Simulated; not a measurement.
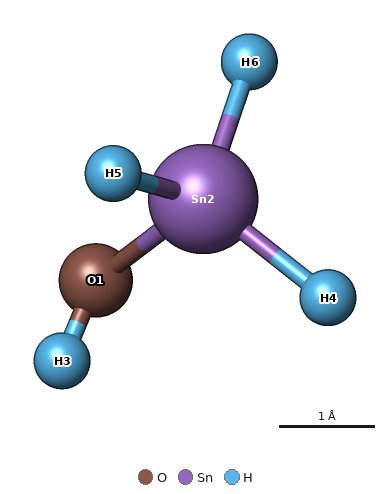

**Figure 1.** The structure (ball-and-stick view, seen at a tilt; atoms are numbered from 1 in the order of the input). Sticks mark near contacts. Bond lengths as drawn: H–O 0.96 Å, H–Sn 1.70 to 1.71 Å and O–Sn 1.97 Å.

**Single-point calculation, with input and output: SnH₄O (charge +1)**

SnH₄O, charge +1, multiplicity 6, computed with UKS wB97M-V/def2-TZVP.

Some settings of this run were made unusual or wrong on purpose. The geometry comes from this level: PBE0-D4/def2-TZVP.

### What the program printed
```
Functional definition: wB97M-V
  name "wB97M-V"
  cite "Mardirossian & Head-Gordon, J. Chem. Phys. 144, 214110 (2016) doi:10.1063/1.4952647"
  cite "Becke, J. Chem. Phys. 107, 8554 (1997) doi:10.1063/1.475007"
  cite "Vydrov & Van Voorhis, J. Chem. Phys. 133, 244103 (2010) doi:10.1063/1.3521275"
  # Of w^i u^j: cxij and so on, Table III.
  parameter omega = 0.3/bohr
  parameter cx = 0.15
  parameter cx01 = 1.007
  parameter cx10 = 0.259
  parameter css00 = 0.443
  parameter css04 = -1.437
  parameter css10 = -4.535
  parameter css20 = -3.390
  parameter css43 = 4.278
  parameter cos00 = 1.000
  parameter cos10 = 1.358
  parameter cos20 = 2.924
  parameter cos21 = -8.812
  parameter cos60 = -1.390
  parameter cos61 = 9.142
  parameter b = 6.0
  parameter c = 0.01
  gx(w, u) = 1 - cx + cx01*u + cx10*w
  gss(w, u) = css00 + css04*u^4 + css10*w + css20*w^2 + css43*w^4*u^3
  gos(w, u) = cos00 + cos10*w + (cos20 + cos21*u)*w^2 + (cos60 + cos61*u)*w^6
  exchange = spin_sum(e_x_unif_sr(omega)*gx(b97_w, b97_u_x)) + cx*exact_x_sr(omega) + exact_x_lr(omega)
  correlation = spin_sum(e_c_pw_mod_same_spin*gss(b97_w, b97_u_same))
      + integral(e_c_pw_mod_opposite_spin*gos(b97_w_opposite, b97_u_opposite)) + vv10(b, c)
759 factors; their error is unknown
198 factors; integrals over basis functions are off by at most 9.8e-6 eV
mean field evaluation 1: about -7896.7333 eV, gradient 6.8e1 eV
mean field evaluation 2: about -7749.7537 eV, gradient 1.5e2 eV
mean field evaluation 4: about -7916.7525 eV, gradient 6.5e0 eV
mean field evaluation 8: about -7917.2652 eV, gradient 3.2e-1 eV
mean field evaluation 16: about -7917.3238 eV, gradient 1.1e-2 eV
mean field evaluation 32: about -7917.5920 eV, gradient 8.6e-2 eV
mean field -7917.58873603 eV, -290.9660193147 hartree, gradient 1.2e-5 eV, S^2 8.756446; 6 other end points of the search recorded, 0 dependent functions left out
reference -7917.58879177 eV, -290.9660213632 hartree; 19, 14 occupied and 86, 91 virtual orbitals, 759 factors
Total energy: -7917.58879177 eV, -290.9660213632 hartree
```

This output came from the following input.

### Input
```yaml
crystal:
  periodic: [false, false, false]
  atoms:
    - {symbol: O, position_ang: [0.914312, -0.752439, 0.930796]}
    - {symbol: Sn, position_ang: [-0.282347, 0.354232, -0.175111]}
    - {symbol: H, position_ang: [1.150181, -1.585079, 0.516790]}
    - {symbol: H, position_ang: [-1.721080, -0.523090, -0.461499]}
    - {symbol: H, position_ang: [0.514103, 0.711635, -1.644657]}
    - {symbol: H, position_ang: [-0.533069, 1.730741, 0.787381]}
basis:
  gaussian: {orbitals: def2-TZVP}
total_charge: 1
magnetization: {spin_polarized: true, initial_magnetization: 5}
hamiltonian: {xc: {name: wB97M-V}}
```

Command:
```bash
dft run in.yaml --threads 4 --pin off --events-out ev --progress --plain --max-ram 10444MiB
```

### What the run reported

| quantity | value |
| --- | --- |
| outcome | converged |
| total energy | −7917.5888 eV |
| ⟨S²⟩ | 8.756 |
| SCF solution under orbital rotations | stable |
| hardware | 4 threads of Arm Neoverse V1, 23 GiB of memory available, shared host |
| wall time | 17 s (CPU time 63 s) |
| peak memory | 0.44 GiB |

### Diagnosis

The input was spoiled on purpose: spin. The program still converged, but the numbers can't be taken as results for the intended system.
